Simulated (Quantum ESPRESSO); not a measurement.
## CaIrO3: which magnetic order is lowest

Wanted: the moments of CaIrO3 and the energy of each order that was tried.

Calculated with Quantum ESPRESSO 7.5; PBE with U = 2 eV on Ir d (ortho-atomic projectors); plane waves with GBRV 1.5 PBE potentials, no spin-orbit coupling.

## (1) Starting point

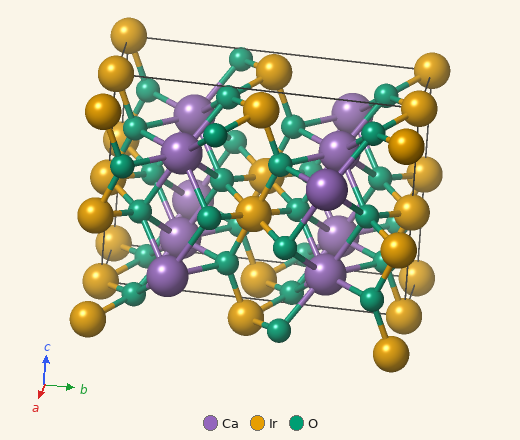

Start, viewed slightly off an axis; calcium purple, iridium orange, oxygen teal. 2×1×1 cells are drawn. This picture shows the conventional cell, with its axes. Some periodic images of atoms are drawn too.

The cell comes from the Crystallography Open Database.

## (2) Run 1 (ferro ++)

The signs are those of the starting moments on the seeded atoms, the atoms that are given a moment.

File pw.in:

```
&CONTROL
  calculation = 'scf'
  prefix = 'pwscf'
  outdir = './tmp'
  pseudo_dir = './pseudo'
  disk_io = 'nowf'
/
&SYSTEM
  ibrav = 0
  celldm(1) = 8
  nat = 10
  ntyp = 3
  ecutwfc = 40
  ecutrho = 280
  nbnd = 58
  occupations = 'smearing'
  smearing = 'fd'
  degauss = 0.00146997
  nspin = 2
  starting_magnetization(1) = 0
  starting_magnetization(2) = 0.0667
  starting_magnetization(3) = 0
/
&ELECTRONS
  conv_thr = 2d-08
  electron_maxstep = 150
  mixing_beta = 0.3
/
ATOMIC_SPECIES
Ca     40.0780 ca_pbe_v1.uspp.F.UPF
Ir    192.2170 ir_pbe_v1.2.uspp.F.UPF
O      15.9990 o_pbe_v1.2.uspp.F.UPF
CELL_PARAMETERS alat
   0.3716382639842   -1.1656066952457    0.0000000000000
   0.3716382639842    1.1656066952457    0.0000000000000
   0.0000000000000    0.0000000000000    1.7248238986756
ATOMIC_POSITIONS crystal
Ca      0.2498000000    0.7502000000    0.2500000000
Ca      0.7502000000    0.2498000000    0.7500000000
Ir      0.0000000000    0.0000000000    0.0000000000
Ir      0.0000000000    0.0000000000    0.5000000000
O       0.9244000000    0.0756000000    0.2500000000
O       0.0756000000    0.9244000000    0.7500000000
O       0.6276000000    0.3724000000    0.4495000000
O       0.3724000000    0.6276000000    0.9495000000
O       0.3724000000    0.6276000000    0.5505000000
O       0.6276000000    0.3724000000    0.0505000000
K_POINTS automatic
8 8 4 0 0 0
HUBBARD {ortho-atomic}
U Ir-5d 2.0000
```

Launch:

```
OMP_NUM_THREADS=1 mpirun -n 8 pw.x -nk 8 -in pw.in > pw.out
```

Output:

```text
Program PWSCF v.7.5 starts

     Message from routine setup:
     using ibrav=0 with symmetry is DISCOURAGED, use correct ibrav instead

     K-points division:     npool     =       8
     Subspace diagonalization in iterative solution of the eigenvalue problem:

     G-vector sticks info
     --------------------
     sticks:   dense  smooth     PW     G-vecs:    dense   smooth      PW
     Sum        1231     695    243                60459    26085    5227

     Using Slab Decomposition

     bravais-lattice index     =            0
     lattice parameter (alat)  =       8.0000  a.u.
     unit-cell volume          =     765.0982 (a.u.)^3
     number of atoms/cell      =           10
     number of atomic types    =            3
     number of electrons       =        86.00
     number of Kohn-Sham states=           58
     kinetic-energy cutoff     =      40.0000  Ry
     charge density cutoff     =     280.0000  Ry
     scf convergence threshold =      2.0E-08
     mixing beta               =       0.3000
     number of iterations used =            8  plain     mixing
     Exchange-correlation= SLA  PW   PBE  PBE
                           (   1   4   3   4   0   0   0)
     Hubbard projectors: ortho-atomic
     Hubbard parameters of DFT+U (Dudarev formulation) in eV:
     U(Ir-5d) =  2.0000

     Internal variables: lda_plus_u =T, lda_plus_u_kind = 0

     Internal variables: orbital_resolved =F, hub_pot_fix =F, apply_U = F

     celldm(1)=   8.000000  celldm(2)=   0.000000  celldm(3)=   0.000000
     celldm(4)=   0.000000  celldm(5)=   0.000000  celldm(6)=   0.000000

     crystal axes: (cart. coord. in units of alat)
               a(1) = (   0.371638  -1.165607   0.000000 )
               a(2) = (   0.371638   1.165607   0.000000 )
               a(3) = (   0.000000   0.000000   1.724824 )

     reciprocal axes: (cart. coord. in units 2 pi/alat)
               b(1) = (  1.345394 -0.428961  0.000000 )
               b(2) = (  1.345394  0.428961 -0.000000 )
               b(3) = ( -0.000000  0.000000  0.579769 )

     PseudoPot. # 1 for Ca read from file:
     ca_pbe_v1.uspp.F.UPF
     Pseudo is Ultrasoft + core correction, Zval = 10.0
     Generated by new atomic code, or converted to UPF format
     Using radial grid of  845 points,  6 beta functions with:
                l(1) =   0
                l(2) =   0
                l(3) =   1
                l(4) =   1
                l(5) =   2
                l(6) =   2
     Q(r) pseudized with  8 coefficients,  rinner =    1.500   1.500   1.500
                                                       1.500   1.500

     PseudoPot. # 2 for Ir read from file:
     ir_pbe_v1.2.uspp.F.UPF
     Pseudo is Ultrasoft + core correction, Zval = 15.0
     Generated by new atomic code, or converted to UPF format
     Using radial grid of  983 points,  7 beta functions with:
                l(1) =   0
                l(2) =   0
                l(3) =   1
                l(4) =   1
                l(5) =   1
                l(6) =   2
                l(7) =   2
     Q(r) pseudized with  8 coefficients,  rinner =    1.400   1.400   1.400
                                                       1.400   1.400

     PseudoPot. # 3 for O  read from file:
     o_pbe_v1.2.uspp.F.UPF
     Pseudo is Ultrasoft + core correction, Zval =  6.0
     Generated by new atomic code, or converted to UPF format
     Using radial grid of  737 points,  5 beta functions with:
                l(1) =   0
                l(2) =   0
                l(3) =   1
                l(4) =   1
                l(5) =   2
     Q(r) pseudized with  8 coefficients,  rinner =    0.900   0.900   0.900
                                                       0.900   0.900

     atomic species   valence    mass     pseudopotential
     Ca               10.00    40.07800     Ca( 1.00)
     Ir               15.00   192.21700     Ir( 1.00)
     O                 6.00    15.99900     O ( 1.00)

     Starting magnetic structure
     atomic species   magnetization
     Ca              0.000
     Ir              0.067
     O               0.000

      8 Sym. Ops., with inversion, found ( 4 have fractional translation)

   Cartesian axes

     site n.     atom                  positions (alat units)
         1        Ca     tau(   1) = (   0.3716383   0.5832696   0.4312060  )
         2        Ca     tau(   2) = (   0.3716383  -0.5832696   1.2936179  )
         3        Ir     tau(   3) = (   0.0000000   0.0000000   0.0000000  )
         4        Ir     tau(   4) = (   0.0000000   0.0000000   0.8624119  )
         5        O      tau(   5) = (   0.3716383  -0.9893670   0.4312060  )
         6        O      tau(   6) = (   0.3716383   0.9893670   1.2936179  )
         7        O      tau(   7) = (   0.3716383  -0.2974628   0.7753083  )
         8        O      tau(   8) = (   0.3716383   0.2974628   1.6377203  )
         9        O      tau(   9) = (   0.3716383   0.2974628   0.9495156  )
        10        O      tau(  10) = (   0.3716383  -0.2974628   0.0871036  )

     number of k points=    63  Fermi-Dirac smearing, width (Ry)=  0.0015
                       cart. coord. in units 2pi/alat
        k(    1) = (   0.0000000   0.0000000   0.0000000), wk =   0.0039062
        k(    2) = (   0.0000000   0.0000000   0.1449423), wk =   0.0078125
        k(    3) = (   0.0000000   0.0000000  -0.2898847), wk =   0.0039062
        k(    4) = (   0.1681743   0.0536201   0.0000000), wk =   0.0156250
        k(    5) = (   0.1681743   0.0536201   0.1449423), wk =   0.0312500
        [... 58 further k-points ...]

     Dense  grid:    60459 G-vectors     FFT dimensions: (  54,  54,  80)

     Smooth grid:    26085 G-vectors     FFT dimensions: (  40,  40,  60)

     Check: negative core charge=   -0.000002
     Generating pointlists ...
     new r_m :   0.2274 (alat units)  1.8189 (a.u.) for type    1
     new r_m :   0.1922 (alat units)  1.5372 (a.u.) for type    2
     new r_m :   0.1922 (alat units)  1.5372 (a.u.) for type    3

     Initial potential from superposition of free atoms

     starting charge      84.9890, renormalised to      86.0000

     negative rho (up, down):  3.933E-01 3.439E-01

     STARTING HUBBARD OCCUPATIONS:

     =================== HUBBARD OCCUPATIONS ===================
     ------------------------ ATOM    3 ------------------------
     Tr[ns(  3)] (up, down, total) =   5.00000  3.50000  8.50000
     Atomic magnetic moment for atom   3 =   1.50000
     [... lines left out ...]
     ------------------------ ATOM    4 ------------------------
     Tr[ns(  4)] (up, down, total) =   5.00000  3.50000  8.50000
     Atomic magnetic moment for atom   4 =   1.50000
     [... lines left out ...]
     Number of occupied Hubbard levels =   17.0000

     Atomic wfc used for Hubbard projectors are orthogonalized

     Starting wfcs are   68 randomized atomic wfcs

     Self-consistent Calculation

     iteration #  1     ecut=    40.00 Ry     beta= 0.30
     Davidson diagonalization with overlap
     ethr =  1.00E-02,  avg # of iterations =  2.0

     =================== HUBBARD OCCUPATIONS ===================
     ------------------------ ATOM    3 ------------------------
     Tr[ns(  3)] (up, down, total) =   3.38472  2.40129  5.78601
     Atomic magnetic moment for atom   3 =   0.98343
     [... lines left out ...]
     ------------------------ ATOM    4 ------------------------
     Tr[ns(  4)] (up, down, total) =   3.38472  2.40129  5.78601
     Atomic magnetic moment for atom   4 =   0.98343
     [... lines left out ...]
     Number of occupied Hubbard levels =   11.5720

     negative rho (up, down):  3.626E-01 3.106E-01

     total energy              =    -706.11225117 Ry
     estimated scf accuracy    <       5.94980736 Ry

     total magnetization       =     2.00 Bohr mag/cell
     absolute magnetization    =     2.30 Bohr mag/cell

     iteration #  2     ecut=    40.00 Ry     beta= 0.30
     Davidson diagonalization with overlap
     ethr =  6.92E-03,  avg # of iterations =  2.0

     negative rho (up, down):  3.584E-01 3.082E-01

     total energy              =    -707.29301970 Ry
     estimated scf accuracy    <       0.29380265 Ry

     total magnetization       =     1.97 Bohr mag/cell
     absolute magnetization    =     2.13 Bohr mag/cell

     iteration #  3     ecut=    40.00 Ry     beta= 0.30
     Davidson diagonalization with overlap
     ethr =  3.42E-04,  avg # of iterations =  2.1

     negative rho (up, down):  3.488E-01 3.007E-01

     total energy              =    -707.32810097 Ry
     estimated scf accuracy    <       0.07819898 Ry

     total magnetization       =     1.88 Bohr mag/cell
     absolute magnetization    =     2.05 Bohr mag/cell

     [... further iterations left out ...]

     iteration # 11     ecut=    40.00 Ry     beta= 0.30
     Davidson diagonalization with overlap
     ethr =  1.19E-08,  avg # of iterations =  2.0

     negative rho (up, down):  3.440E-01 2.979E-01

     total energy              =    -707.34080793 Ry
     estimated scf accuracy    <       0.00000047 Ry

     total magnetization       =     2.00 Bohr mag/cell
     absolute magnetization    =     2.16 Bohr mag/cell

     iteration # 12     ecut=    40.00 Ry     beta= 0.30
     Davidson diagonalization with overlap
     ethr =  5.47E-10,  avg # of iterations =  4.2

     negative rho (up, down):  3.440E-01 2.979E-01

     total energy              =    -707.34080825 Ry
     estimated scf accuracy    <       0.00000020 Ry

     total magnetization       =     2.00 Bohr mag/cell
     absolute magnetization    =     2.16 Bohr mag/cell

     iteration # 13     ecut=    40.00 Ry     beta= 0.30
     Davidson diagonalization with overlap
     ethr =  2.34E-10,  avg # of iterations =  2.0

     negative rho (up, down):  3.440E-01 2.979E-01

     total energy              =    -707.34080837 Ry
     estimated scf accuracy    <       0.00000002 Ry

     total magnetization       =     2.00 Bohr mag/cell
     absolute magnetization    =     2.16 Bohr mag/cell

     iteration # 14     ecut=    40.00 Ry     beta= 0.30
     Davidson diagonalization with overlap
     ethr =  2.82E-11,  avg # of iterations =  2.3

     negative rho (up, down):  3.440E-01 2.979E-01

     Magnetic moment per site  (integrated on atomic sphere of radius R)
     atom   1 (R=0.227)  charge=  7.6072  magn=  0.0053
     atom   2 (R=0.227)  charge=  7.6072  magn=  0.0053
     atom   3 (R=0.192)  charge=  9.6322  magn=  0.4333
     atom   4 (R=0.192)  charge=  9.6322  magn=  0.4333
     atom   5 (R=0.192)  charge=  5.4739  magn=  0.1680
     atom   6 (R=0.192)  charge=  5.4739  magn=  0.1680
     atom   7 (R=0.192)  charge=  5.4135  magn=  0.0870
     atom   8 (R=0.192)  charge=  5.4135  magn=  0.0870
     atom   9 (R=0.192)  charge=  5.4135  magn=  0.0870
     atom  10 (R=0.192)  charge=  5.4135  magn=  0.0870

     End of self-consistent calculation

     =================== HUBBARD OCCUPATIONS ===================
     ------------------------ ATOM    3 ------------------------
     Tr[ns(  3)] (up, down, total) =   3.87232  3.30166  7.17398
     Atomic magnetic moment for atom   3 =   0.57067
     [... lines left out ...]
     ------------------------ ATOM    4 ------------------------
     Tr[ns(  4)] (up, down, total) =   3.87232  3.30166  7.17398
     Atomic magnetic moment for atom   4 =   0.57067
     [... lines left out ...]
     Number of occupied Hubbard levels =   14.3480

     Number of k-points >= 100: set verbosity='high' to print the bands.

     the Fermi energy is    12.4102 ev

!    total energy              =    -707.34080842 Ry
     estimated scf accuracy    <          7.7E-09 Ry
     smearing contrib. (-TS)   =      -0.00026924 Ry
     internal energy E=F+TS    =    -707.34053918 Ry

     The total energy is F=E-TS. E is the sum of the following terms:
     one-electron contribution =    -148.70065847 Ry
     hartree contribution      =     129.67478352 Ry
     xc contribution           =    -168.67532735 Ry
     ewald contribution        =    -519.85096461 Ry
     Hubbard energy            =       0.21162773 Ry

     total magnetization       =     2.00 Bohr mag/cell
     absolute magnetization    =     2.16 Bohr mag/cell

     convergence has been achieved in  14 iterations

=------------------------------------------------------------------------------=
   JOB DONE.
=------------------------------------------------------------------------------=
```

Elapsed: 3.2 min, on 8 MPI ranks of Arm Neoverse N1, shared host; peak memory 1.6 GiB; 25 min of CPU time.

Spin moment in the atom's sphere by atom:

| atom | spin moment in the atom's sphere (μB) |
| --- | --- |
| Ca1 | 0.005 |
| Ca2 | 0.005 |
| Ir3 | 0.433 |
| Ir4 | 0.433 |
| O5 | 0.168 |
| O6 | 0.168 |
| O7 | 0.087 |
| O8 | 0.087 |
| O9 | 0.087 |
| O10 | 0.087 |

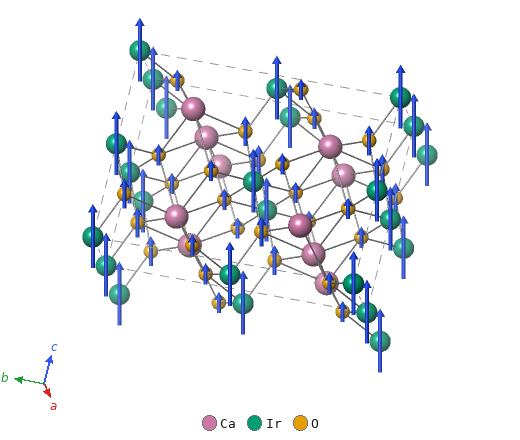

Spin moment in the atom's sphere as arrows, the longest 0.433 μB. Up and down stand for the sign. Arrows give size and sign along the axis of quantisation, drawn up and down the page. Each arrow also spans its atom, so small moments look longer than they are. 2×1×1 conventional cells are drawn. Some periodic images of atoms are drawn too.

Read from the output:

```
smearing term TS : 0.003663 eV
net moment       : 2 μB
integrated |m|   : 2.163 μB
final state      : ferromagnetic
```

(Part 1 of 3 ends here.)

[Logs and program files are shortened in this print: banners, set-up blocks, solver, clock and traceback lines can be left out without a mark of their own.]

[Logs are printed without paths, hosts, clocks, repeated set-up lines and the standing remarks that a program may print on its own settings, such as how far it seeks lower states.]

[Hosts, paths, dates, database ids (printed as entryN), source tags and the programs' standing remarks are cut or masked in the printed files.]

[Where a cell is said to come from a database of computed structures, the database is the Materials Project.]
